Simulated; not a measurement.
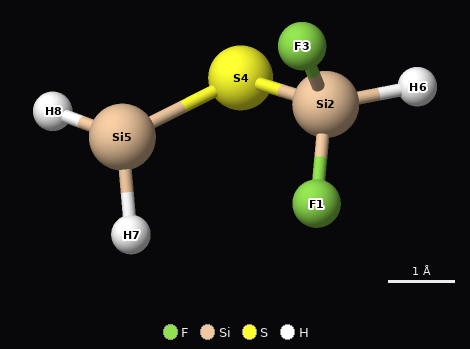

Figure 1. The input geometry (ball-and-stick view, seen at a tilt; atoms are numbered from 1 in the order of the input).

Molecular dynamics of Si2H3SF2 (part 1 of 2)

System: Si2H3SF2, multiplicity 2, SMILES F[SiH](F)S[SiH2].
Method: UKS r2SCAN-d4/def2-SVP.

The geometry comes from this level: PBE0-D4/def2-TZVP. Figures and captions count atoms from 1; the log counts them from 0 in places.

**Input file**
```yaml
crystal:
  periodic: [false, false, false]
  atoms:
    - {symbol: F, position_ang: [-0.107672, 1.909788, -0.126208]}
    - {symbol: Si, position_ang: [-0.173566, 0.899042, 1.093975]}
    - {symbol: F, position_ang: [1.284067, 0.875991, 1.713562]}
    - {symbol: S, position_ang: [-0.766806, -1.015214, 0.453521]}
    - {symbol: Si, position_ang: [0.511421, -1.223280, -1.259559]}
    - {symbol: H, position_ang: [-1.114650, 1.403722, 2.104070]}
    - {symbol: H, position_ang: [0.125853, -0.274566, -2.338793]}
    - {symbol: H, position_ang: [0.333552, -2.632584, -1.696466]}
basis:
  gaussian: {orbitals: def2-SVP}
magnetization: {spin_polarized: true, initial_magnetization: 1}
hamiltonian: {xc: {name: r2SCAN}, dispersion: d4}
md: {timestep: 2 fs, n_steps: 20, ensemble: nve, temperature: 1000, initial_velocities: maxwell_boltzmann, seed: 258}
```

Launched with:
```bash
dft run in.yaml --threads 4 --pin off --events-out ev --progress --plain --max-ram 10444MiB
```

**Log**
```
Functional definition: r2SCAN
  name "r2SCAN"
  cite "Furness, Kaplan, Ning, Perdew & Sun, J. Phys. Chem. Lett. 11, 8208 (2020) doi:10.1021/acs.jpclett.0c02405"
  cite "Furness, Kaplan, Ning, Perdew & Sun, J. Phys. Chem. Lett. 11, 9248 (2020) doi:10.1021/acs.jpclett.0c03077"
  parent r2scan
  parameter k0 = 0.174
  parameter k1 = 0.065
  parameter a1 = 4.9479
  exchange = r2scan_x(k0 = k0, k1 = k1, a1 = a1)
  correlation = r2scan_c
1067 factors; their error is unknown
mean field evaluation 1: about -32056.9622 eV, gradient 2.9e1 eV
mean field evaluation 2: about -32052.6994 eV, gradient 4.8e1 eV
mean field evaluation 4: about -32059.6046 eV, gradient 1.4e0 eV
mean field evaluation 8: about -32059.5241 eV, gradient 3.4e-2 eV
mean field evaluation 16: about -32059.5241 eV, gradient 3.2e-5 eV
mean field -32059.52411335 eV, -1178.1657804396 hartree, gradient 3.2e-5 eV, S^2 0.753244; 0 other end points of the search recorded, 0 dependent functions left out
the calculation of the forces begins
reference -32059.52412422 eV, -1178.1657808392 hartree; 33, 32 occupied and 64, 65 virtual orbitals, 1067 factors
md step     0: t =     0.00 fs  T =  1000.0 K  F+E_penalty+E_count = -32059.57942434 eV  E_kin = 0.775560 eV  conserved = -32058.80386434 eV  (32 SCF iters)
these checks for a lower state are left out or cut short: starts, cluster_reference, orbital_swaps, neighbouring_geometries, increment
1067 factors; their error is unknown
mean field -32059.47692575 eV, -1178.1640463275 hartree, gradient 1.4e-5 eV, S^2 0.753221; 0 other end points of the search recorded, 0 dependent functions left out
[... from here on the field's lines of each further geometry are left out, up to the last ...]
md step     1: t =     2.00 fs  T =   944.3 K  F+E_penalty+E_count = -32059.53236551 eV  E_kin = 0.732360 eV  conserved = -32058.80000581 eV  (35 SCF iters, 5 dispersion substeps)
md step     2: t =     4.00 fs  T =   808.6 K  F+E_penalty+E_count = -32059.42253596 eV  E_kin = 0.627116 eV  conserved = -32058.79541972 eV  (36 SCF iters, 5 dispersion substeps)
md step     3: t =     6.00 fs  T =   673.4 K  F+E_penalty+E_count = -32059.31866588 eV  E_kin = 0.522288 eV  conserved = -32058.79637827 eV  (37 SCF iters, 5 dispersion substeps)
md step     4: t =     8.00 fs  T =   533.9 K  F+E_penalty+E_count = -32059.21114728 eV  E_kin = 0.414054 eV  conserved = -32058.79709312 eV  (36 SCF iters, 5 dispersion substeps)
md step     5: t =    10.00 fs  T =   392.0 K  F+E_penalty+E_count = -32059.09538580 eV  E_kin = 0.304030 eV  conserved = -32058.79135624 eV  (36 SCF iters, 5 dispersion substeps)
md step     6: t =    12.00 fs  T =   344.8 K  F+E_penalty+E_count = -32059.05588385 eV  E_kin = 0.267395 eV  conserved = -32058.78848847 eV  (37 SCF iters, 5 dispersion substeps)
md step     7: t =    14.00 fs  T =   420.2 K  F+E_penalty+E_count = -32059.12367694 eV  E_kin = 0.325858 eV  conserved = -32058.79781847 eV  (35 SCF iters, 5 dispersion substeps)
md step     8: t =    16.00 fs  T =   490.0 K  F+E_penalty+E_count = -32059.17839685 eV  E_kin = 0.380036 eV  conserved = -32058.79836072 eV  (35 SCF iters, 5 dispersion substeps)
md step     9: t =    18.00 fs  T =   530.0 K  F+E_penalty+E_count = -32059.20505052 eV  E_kin = 0.411016 eV  conserved = -32058.79403408 eV  (35 SCF iters, 5 dispersion substeps)
md step    10: t =    20.00 fs  T =   598.2 K  F+E_penalty+E_count = -32059.26060037 eV  E_kin = 0.463944 eV  conserved = -32058.79665679 eV  (35 SCF iters, 5 dispersion substeps)
md step    11: t =    22.00 fs  T =   654.8 K  F+E_penalty+E_count = -32059.30942474 eV  E_kin = 0.507855 eV  conserved = -32058.80156981 eV  (35 SCF iters, 5 dispersion substeps)
md step    12: t =    24.00 fs  T =   619.2 K  F+E_penalty+E_count = -32059.27970647 eV  E_kin = 0.480203 eV  conserved = -32058.79950334 eV  (35 SCF iters, 5 dispersion substeps)
md step    13: t =    26.00 fs  T =   528.7 K  F+E_penalty+E_count = -32059.20197878 eV  E_kin = 0.410035 eV  conserved = -32058.79194366 eV  (35 SCF iters, 5 dispersion substeps)
md step    14: t =    28.00 fs  T =   482.7 K  F+E_penalty+E_count = -32059.17023030 eV  E_kin = 0.374395 eV  conserved = -32058.79583560 eV  (36 SCF iters, 5 dispersion substeps)
md step    15: t =    30.00 fs  T =   445.0 K  F+E_penalty+E_count = -32059.14242041 eV  E_kin = 0.345159 eV  conserved = -32058.79726123 eV  (35 SCF iters, 5 dispersion substeps)
md step    16: t =    32.00 fs  T =   396.7 K  F+E_penalty+E_count = -32059.09915652 eV  E_kin = 0.307674 eV  conserved = -32058.79148293 eV  (34 SCF iters, 5 dispersion substeps)
md step    17: t =    34.00 fs  T =   414.9 K  F+E_penalty+E_count = -32059.11444292 eV  E_kin = 0.321793 eV  conserved = -32058.79265038 eV  (35 SCF iters, 5 dispersion substeps)
md step    18: t =    36.00 fs  T =   484.3 K  F+E_penalty+E_count = -32059.17384180 eV  E_kin = 0.375571 eV  conserved = -32058.79827085 eV  (34 SCF iters, 5 dispersion substeps)
md step    19: t =    38.00 fs  T =   515.2 K  F+E_penalty+E_count = -32059.19757918 eV  E_kin = 0.399553 eV  conserved = -32058.79802595 eV  (35 SCF iters, 5 dispersion substeps)
the calculation of the forces begins
reference -32059.13181768 eV, -1178.1513638396 hartree; 33, 32 occupied and 64, 65 virtual orbitals, 1067 factors
1067 factors; their error is unknown
mean field evaluation 192: about -32059.1318 eV, gradient 1.4e-3 eV
mean field -32059.13180689 eV, -1178.1513634431 hartree, gradient 1.3e-5 eV, S^2 0.753159; 1 other end points of the search recorded, 0 dependent functions left out
the calculation of the forces begins
reference -32059.13181768 eV, -1178.1513638396 hartree; 33, 32 occupied and 64, 65 virtual orbitals, 1067 factors
md step    20: t =    40.00 fs  T =   507.3 K  F+E_penalty+E_count = -32059.18708041 eV  E_kin = 0.393480 eV  conserved = -32058.79360048 eV  (34 SCF iters, 5 dispersion substeps)
```

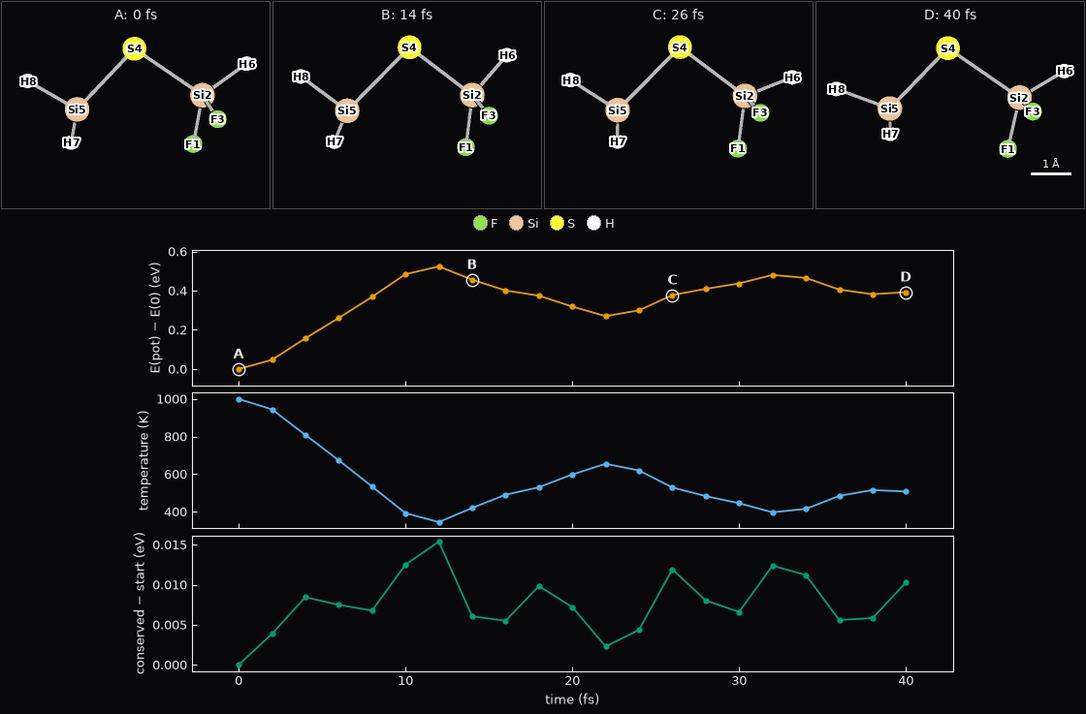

Figure 2. Frames of the molecular dynamics (ball-and-stick, seen at a tilt) above the curves, on which the letters mark them. The trajectory kept here has 21 frames over 40 fs. The temperature starts at 1000 K, ranges from 345 to 1000 K and averages 513 K over the second half. The potential energy ends 0.392 eV above its first value. The conserved quantity stays within 0.015 eV. After an unweighted best fit of the last frame on the first, the root-mean-square displacement is 0.21 Å.

```
Total energy: -32059.18709119 eV, -1178.1533951039 hartree
Atom 0 at    -0.007708     1.994841    -0.191595 Å, force     0.148344     0.394144    -0.770186 eV/Å
Atom 1 at    -0.226521     1.040610     1.052684 Å, force     0.368498    -2.835380     0.092451 eV/Å
Atom 2 at     1.151614     0.763995     1.818379 Å, force     0.578242     0.636649     0.203226 eV/Å
Atom 3 at    -0.622716    -1.129132     0.531256 Å, force    -0.453503     1.251282     0.378549 eV/Å
Atom 4 at     0.432212    -1.230990    -1.322753 Å, force    -0.083633     1.101132    -0.748892 eV/Å
Atom 5 at    -1.124340     1.667746     1.978514 Å, force    -0.768660     0.214315     0.387640 eV/Å
Atom 6 at    -0.211388    -0.193393    -2.265327 Å, force     0.390459    -0.517902     0.294076 eV/Å
Atom 7 at     0.392340    -2.576345    -1.948793 Å, force    -0.179747    -0.244240     0.163136 eV/Å
Dipole moment:    -0.182249     0.162354     0.003427 e Å
```

**Trajectory as extended XYZ (Å, eV, eV/Å), 21 frames, from step=0 to step=20**
```
8
Properties=species:S:1:pos:R:3:forces:R:3 step=0 time_fs=0.0 energy=-32059.57942 temperature=1000.0
F    -0.1077    1.9098   -0.1262    0.0539   0.6417  -0.8878
Si   -0.1736    0.8990    1.0940   -0.9272  -0.3441   0.5420
F     1.2841    0.8760    1.7136    1.0273  -0.0449   0.4135
S    -0.7668   -1.0152    0.4535   -0.2069  -0.2021   0.1326
Si    0.5114   -1.2233   -1.2596    0.1484  -0.0327  -0.1118
H    -1.1146    1.4037    2.1041   -0.0918  -0.0016   0.0595
H     0.1259   -0.2746   -2.3388   -0.0127   0.0909  -0.1054
H     0.3336   -2.6326   -1.6965    0.0090  -0.1073  -0.0428
8
Properties=species:S:1:pos:R:3:forces:R:3 step=1 time_fs=2.0 energy=-32059.53237 temperature=944.3
F    -0.1041    1.9200   -0.1296    0.0646   0.7096  -0.8568
Si   -0.1783    0.8993    1.0783   -1.1078  -0.3336   1.4799
F     1.2823    0.8617    1.7227    0.5195   0.1145   0.2232
S    -0.7616   -1.0121    0.4741   -0.0109  -0.4107  -0.4009
Si    0.5144   -1.2188   -1.2697   -0.0422  -0.7109   0.2877
H    -1.2124    1.3091    2.1055    0.5849   0.0589  -0.4465
H     0.1255   -0.3347   -2.3705   -0.1445   0.4897  -0.3602
H     0.2786   -2.6348   -1.7083    0.1364   0.0825   0.0735
8
Properties=species:S:1:pos:R:3:forces:R:3 step=2 time_fs=4.0 energy=-32059.42254 temperature=808.6
F    -0.1004    1.9317   -0.1348    0.0630   0.6573  -0.7167
Si   -0.1846    0.8992    1.0646   -0.9706  -0.3404   2.0019
F     1.2817    0.8477    1.7324    0.0057   0.2593   0.0074
S    -0.7563   -1.0094    0.4941    0.1512  -0.6418  -0.8980
Si    0.5174   -1.2153   -1.2794   -0.3207  -0.9813   0.3387
H    -1.2878    1.2168    2.0898    0.9628   0.2854  -0.6275
H     0.1197   -0.3760   -2.4161   -0.1436   0.5604  -0.2651
H     0.2288   -2.6339   -1.7173    0.2521   0.2011   0.1592
8
Properties=species:S:1:pos:R:3:forces:R:3 step=3 time_fs=6.0 energy=-32059.31867 temperature=673.4
F    -0.0966    1.9447   -0.1414    0.0486   0.4791  -0.4697
Si   -0.1922    0.8986    1.0537   -0.4460  -0.2913   2.0094
F     1.2810    0.8342    1.7420   -0.4530   0.3859  -0.2014
S    -0.7509   -1.0075    0.5131    0.2774  -0.8910  -1.3395
Si    0.5199   -1.2132   -1.2887   -0.6445  -0.8117   0.0884
H    -1.3262    1.1353    2.0500    0.9134   0.6044  -0.4261
H     0.1084   -0.3960   -2.4718   -0.0169   0.3591   0.1614
H     0.1887   -2.6253   -1.7202    0.3209   0.1655   0.1775
8
Properties=species:S:1:pos:R:3:forces:R:3 step=4 time_fs=8.0 energy=-32059.21115 temperature=533.9
F    -0.0927    1.9586   -0.1490    0.0248   0.2026  -0.1521
Si   -0.2004    0.8975    1.0455    0.4423  -0.1480   1.5421
F     1.2794    0.8215    1.7512   -0.8180   0.4923  -0.3793
S    -0.7452   -1.0067    0.5305    0.3672  -1.1391  -1.7101
Si    0.5215   -1.2122   -1.2979   -0.8845  -0.4569  -0.1259
H    -1.3297    1.0770    1.9940    0.4234   0.9282   0.1123
H     0.0964   -0.4021   -2.5213    0.1163   0.1369   0.5846
H     0.1609   -2.6104   -1.7164    0.3285  -0.0161   0.1285
8
Properties=species:S:1:pos:R:3:forces:R:3 step=5 time_fs=10.0 energy=-32059.09539 temperature=392.0
F    -0.0887    1.9730   -0.1569    0.0007  -0.1232   0.1754
Si   -0.2080    0.8963    1.0395    1.4534   0.0922   0.8437
F     1.2762    0.8098    1.7597   -1.0655   0.5757  -0.5127
S    -0.7390   -1.0073    0.5458    0.4113  -1.3443  -1.9838
Si    0.5219   -1.2118   -1.3072   -0.9751  -0.1465  -0.1016
H    -1.3170    1.0543    1.9422   -0.2873   1.1616   0.7596
H     0.0889   -0.4030   -2.5484    0.1713   0.0362   0.7741
H     0.1457   -2.5960   -1.7076    0.2914  -0.2517   0.0453
```

Time and hardware: the run behind this (8 atoms in its input) took 83 s on 4 threads of Arm Neoverse V1. The host was shared with other jobs. The program was a development build.
